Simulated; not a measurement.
# Al2BrH3Si: single points with varied inputs, part 2 of 2

Gaussian basis; the settings change from run to run. Earlier steps stand in the parts before.

### 7 r2SCAN50/cc-pVTZ

Options: charge -1, multiplicity 2, density fitting with cc-pVTZ-jkfit, the search for lower states set to full.

in.yaml

```yaml
crystal:
  periodic: [false, false, false]
  atoms:
    - {symbol: Br, position_ang: [-1.283816, -1.575140, 0.986744]}
    - {symbol: Si, position_ang: [-1.016715, 0.138772, -0.674268]}
    - {symbol: Al, position_ang: [0.672296, 0.013122, 1.228091]}
    - {symbol: Al, position_ang: [1.275594, -0.137816, -1.186441]}
    - {symbol: H, position_ang: [-2.465756, 0.437960, -0.906383]}
    - {symbol: H, position_ang: [0.824791, 0.321806, 2.774415]}
    - {symbol: H, position_ang: [2.054807, 0.733297, -2.267857]}
basis:
  gaussian: {orbitals: cc-pVTZ, fitting: {mean_field: cc-pVTZ-jkfit}}
total_charge: -1
magnetization: {spin_polarized: true, initial_magnetization: 1}
hamiltonian: {xc: {name: r2SCAN50}}
scf: {lower_state_search: full}
output: {forces: true}
```

On the command line:

```console
dft run in.yaml --threads 2 --pin off --events-out ev --progress --plain --max-ram 4352MiB
```

The log of the run (excerpt; [...] marks lines left out):

```text
Functional definition: r2SCAN50
  name "r2SCAN50"
  cite "Bursch, Neugebauer, Ehlert & Grimme, J. Chem. Phys. 156, 134105 (2022) doi:10.1063/5.0086040"
  cite "Furness, Kaplan, Ning, Perdew & Sun, J. Phys. Chem. Lett. 11, 8208 (2020) doi:10.1021/acs.jpclett.0c02405"
  cite "Furness, Kaplan, Ning, Perdew & Sun, J. Phys. Chem. Lett. 11, 9248 (2020) doi:10.1021/acs.jpclett.0c03077"
  parent r2scan
[...]
660 factors; integrals over basis functions are off by at most 7.4e-1 eV
[...]
mean field -91166.11722383 eV, -3350.2930133621 hartree, gradient 2.2e-5 eV, S^2 0.798869; 6 other end points of the search recorded, 0 dependent functions left out
[...]
reference -91166.11723408 eV, -3350.2930137389 hartree; 40, 39 occupied and 147, 148 virtual orbitals, 660 factors
Total energy: -91166.11723408 eV, -3350.2930137389 hartree
Atom 0 at    -1.283816    -1.575140     0.986744 Å, force    -0.322576    -1.036241     0.327358 eV/Å
Atom 1 at    -1.016715     0.138772    -0.674268 Å, force    -0.067851     0.893044     0.271077 eV/Å
Atom 2 at     0.672296     0.013122     1.228091 Å, force     0.038791     0.623802    -0.634141 eV/Å
Atom 3 at     1.275594    -0.137816    -1.186441 Å, force     0.520503    -0.695577    -0.235452 eV/Å
Atom 4 at    -2.465756     0.437960    -0.906383 Å, force     0.022157    -0.005257     0.069770 eV/Å
Atom 5 at     0.824791     0.321806     2.774415 Å, force    -0.198970     0.033338     0.204724 eV/Å
Atom 6 at     2.054807     0.733297    -2.267857 Å, force     0.007945     0.186892    -0.003335 eV/Å
Dipole moment:    -0.795130    -0.457144     0.591228 e Å
```

Wall time 56 s (2 threads of Arm Neoverse V2, shared host); peak memory 0.7 GiB.

Largest force 1.134 eV/Å, ⟨S²⟩ 0.799.

### 8 revPBE0/def2-TZVP

This run has a point charge of -1.00 e beside it, D4 dispersion, high accuracy.

in.yaml, as its differences from that of step 7:

```diff
@@ -11,7 +11,5 @@
 basis:
-  gaussian: {orbitals: cc-pVTZ, fitting: {mean_field: cc-pVTZ-jkfit}}
-total_charge: -1
-magnetization: {spin_polarized: true, initial_magnetization: 1}
-hamiltonian: {xc: {name: r2SCAN50}}
-scf: {lower_state_search: full}
+  gaussian: {orbitals: def2-TZVP, point_charges: [{charge: -1.00, position_ang: [6.618, 0.342, 0.234]}]}
+hamiltonian: {xc: {name: revPBE0}, dispersion: d4}
+accuracy: high
 output: {forces: true}
```

Launched as before.

The log of the run (excerpt; [...] marks lines left out):

```text
Functional definition: revPBE0
  name "revPBE0"
  cite "Zhang & Yang, Phys. Rev. Lett. 80, 890 (1998) doi:10.1103/PhysRevLett.80.890"
  cite "Adamo & Barone, J. Chem. Phys. 110, 6158 (1999) doi:10.1063/1.478522"
  cite "Perdew, Burke & Ernzerhof, Phys. Rev. Lett. 77, 3865 (1996) doi:10.1103/PhysRevLett.77.3865"
[...]
2993 factors; integrals over basis functions are off by at most 4.4e-9 eV
[...]
mean field -91158.33355048 eV, -3350.0069686424 hartree, gradient 8.5e-8 eV, S^2 0.000000; 0 other end points of the search recorded, 0 dependent functions left out
[...]
reference -91158.33355403 eV, -3350.0069687729 hartree; 39, 39 occupied and 138, 138 virtual orbitals, 2993 factors
Total energy: -91158.85358279 eV, -3350.0260794772 hartree
Atom 0 at    -1.283816    -1.575140     0.986744 Å, force    -0.168731    -0.181525     0.080702 eV/Å
Atom 1 at    -1.016715     0.138772    -0.674268 Å, force    -0.023799     0.184396    -0.108919 eV/Å
Atom 2 at     0.672296     0.013122     1.228091 Å, force     0.266915     0.039732     0.005564 eV/Å
Atom 3 at     1.275594    -0.137816    -1.186441 Å, force     0.308383     0.044000     0.013218 eV/Å
Atom 4 at    -2.465756     0.437960    -0.906383 Å, force    -0.155410    -0.036349     0.008270 eV/Å
Atom 5 at     0.824791     0.321806     2.774415 Å, force    -0.067187     0.008962     0.025012 eV/Å
Atom 6 at     2.054807     0.733297    -2.267857 Å, force    -0.093538    -0.045775    -0.020231 eV/Å
Dipole moment:     0.489581    -0.038415    -0.057603 e Å
```

Run time: 20 s. Hardware: 2 threads of Arm Neoverse V2, shared host; peak memory 0.93 GiB.

Largest force 0.312 eV/Å, dipole 2.37 D.

### 9 MP2/def2-TZVPD

Set apart from the defaults: a grid of angular degree 23, correlated electrons set to all.

in.yaml, as its differences from that of step 8:

```diff
@@ -11,5 +11,5 @@
 basis:
-  gaussian: {orbitals: def2-TZVP, point_charges: [{charge: -1.00, position_ang: [6.618, 0.342, 0.234]}]}
-hamiltonian: {xc: {name: revPBE0}, dispersion: d4}
-accuracy: high
+  gaussian: {orbitals: def2-TZVPD, final_grid: {core_spheres: 8, valence_spheres: 7, degree: 23}}
+hamiltonian: {xc: {name: HF}}
+correlation: {method: mp2, electrons: all}
 output: {forces: true}
```

Launched as before.

The log of the run (excerpt; [...] marks lines left out):

```text
Functional definition: HF
  name "HF"
  cite "Fock, Z. Phys. 61, 126 (1930) doi:10.1007/BF01340294"
  parent pbe
[...]
1398 factors; integrals over basis functions are off by at most 9.5e-4 eV
[...]
mean field -91074.66157659 eV, -3346.9320803168 hartree, gradient 2.3e-6 eV, S^2 0.000000; 0 other end points of the search recorded, 0 dependent functions left out
reference -91074.66157659 eV, -3346.9320803168 hartree; 39, 39 occupied and 174, 174 virtual orbitals, 1398 factors
second order -26.16440067 eV of doubles, -0.00000000 eV of singles
[...]
Total energy: -91100.82597725 eV, -3347.8936043064 hartree
Atom 0 at    -1.283816    -1.575140     0.986744 Å, force     0.109652     0.166158    -0.081501 eV/Å
Atom 1 at    -1.016715     0.138772    -0.674268 Å, force    -0.276098    -0.035698    -0.053451 eV/Å
Atom 2 at     0.672296     0.013122     1.228091 Å, force     0.006549    -0.024873     0.251155 eV/Å
Atom 3 at     1.275594    -0.137816    -1.186441 Å, force     0.055179     0.071681    -0.113267 eV/Å
Atom 4 at    -2.465756     0.437960    -0.906383 Å, force     0.203013    -0.048517     0.042014 eV/Å
Atom 5 at     0.824791     0.321806     2.774415 Å, force    -0.016195    -0.042424    -0.168131 eV/Å
Atom 6 at     2.054807     0.733297    -2.267857 Å, force    -0.082099    -0.086327     0.123182 eV/Å
Dipole moment:     0.048375    -0.065290    -0.041455 e Å
```

It took 19 s on 2 threads of Arm Neoverse V2, shared host; peak memory 0.7 GiB.

Largest force 0.283 eV/Å, dipole 0.44 D.

### 10 B3LYP/6-31G

This run has D4 dispersion.

in.yaml, as its differences from that of step 9:

```diff
@@ -11,5 +11,4 @@
 basis:
-  gaussian: {orbitals: def2-TZVPD, final_grid: {core_spheres: 8, valence_spheres: 7, degree: 23}}
-hamiltonian: {xc: {name: HF}}
-correlation: {method: mp2, electrons: all}
+  gaussian: {orbitals: 6-31G}
+hamiltonian: {xc: {name: B3LYP}, dispersion: d4}
 output: {forces: true}
```

Same command.

The log of the run (excerpt; [...] marks lines left out):

```text
Functional definition: B3LYP
  name "B3LYP"
  cite "Stephens, Devlin, Chabalowski & Frisch, J. Phys. Chem. 98, 11623 (1994) doi:10.1021/j100096a001"
  cite "Becke, Phys. Rev. A 38, 3098 (1988) doi:10.1103/PhysRevA.38.3098"
  cite "Lee, Yang & Parr, Phys. Rev. B 37, 785 (1988) doi:10.1103/PhysRevB.37.785"
  cite "Vosko, Wilk & Nusair, Can. J. Phys. 58, 1200 (1980) doi:10.1139/p80-159"
[...]
775 factors; integrals over basis functions are off by at most 2.3e-4 eV
[...]
mean field -91155.64935130 eV, -3349.9083261420 hartree, gradient 1.3e-5 eV, S^2 0.000000; 0 other end points of the search recorded, 0 dependent functions left out
[...]
reference -91155.64963205 eV, -3349.9083364593 hartree; 39, 39 occupied and 35, 35 virtual orbitals, 775 factors
Total energy: -91156.01646480 eV, -3349.9218173142 hartree
Atom 0 at    -1.283816    -1.575140     0.986744 Å, force    -0.690041    -1.456560     0.869457 eV/Å
Atom 1 at    -1.016715     0.138772    -0.674268 Å, force    -0.504012     1.008740    -1.123276 eV/Å
Atom 2 at     0.672296     0.013122     1.228091 Å, force     0.906667     0.430432     0.461926 eV/Å
Atom 3 at     1.275594    -0.137816    -1.186441 Å, force     0.434843    -0.245104    -0.150601 eV/Å
Atom 4 at    -2.465756     0.437960    -0.906383 Å, force    -0.207110     0.084778    -0.086606 eV/Å
Atom 5 at     0.824791     0.321806     2.774415 Å, force    -0.018231     0.038790     0.163094 eV/Å
Atom 6 at     2.054807     0.733297    -2.267857 Å, force     0.077885     0.138923    -0.133994 eV/Å
Dipole moment:     0.153624     0.097393    -0.128838 e Å
```

Run time: 2.3 s. Hardware: 2 threads of Arm Neoverse V2, shared host; peak memory 0.42 GiB.

Largest force 1.831 eV/Å, dipole 1.07 D.

### 11 The runs in one table

```csv
level,charge,multiplicity,geometry,functions,energy (eV),time
wB97X-V/pcseg-2,0,1,relaxed,187,-91158.395,91 s
wB97X/aug-pcseg-2,0,1,shaken,278,-91167.400,64 s
B97/def2-SVPD,0,1,relaxed,137,-91144.769,8.5 s
PBEsol/x2c-TZVPPall,1,2,shaken,216,-91963.562,28 s
PBEsol/def2-TZVPP,0,1,"relaxed, point charge",216,-91058.743,3 s
r2SCAN50/cc-pVTZ,-1,2,relaxed,187,-91166.117,56 s
revPBE0/def2-TZVP,0,1,"relaxed, point charge",177,-91158.854,20 s
MP2/def2-TZVPD,0,1,relaxed,213,-91100.826,19 s
B3LYP/6-31G,0,1,relaxed,74,-91156.016,2.3 s
```

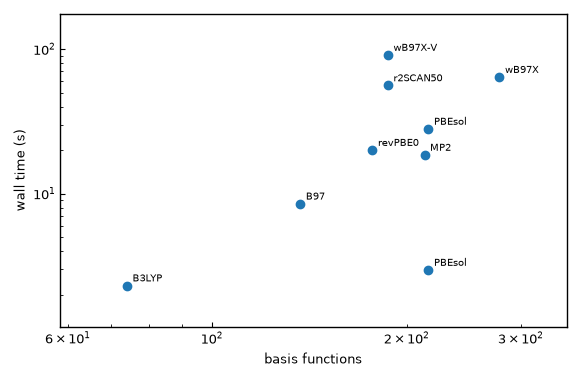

Wall time against the number of basis functions (shared host).

### 12 What came out

The summary covers parts 1 to 2.

| quantity | value |
| --- | --- |
| runs | 9 |
| quickest | B3LYP/6-31G, 2.3 s |
| slowest | wB97X-V/pcseg-2, 91 s |
| spread of total energies, same state and geometry | 57.6 eV |
| dipole, same state and geometry | 0.44 to 1.07 D |

What this shows: Run time spans a factor of 39, from B3LYP/6-31G to wB97X-V/pcseg-2. The jobs differ in tasks and options as well as level. Total energies at one charge and spin differ by 58 eV between levels, so only differences within one level mean anything. At the PBE0-D4/def2-TZVP geometry and in the same state, runs without warnings or point charges leave forces up to 1.83 eV/Å (B3LYP/6-31G), against 6.3 eV/Å where the atoms were moved. At that geometry and state the dipole changes by 144 % between the lowest and highest value.
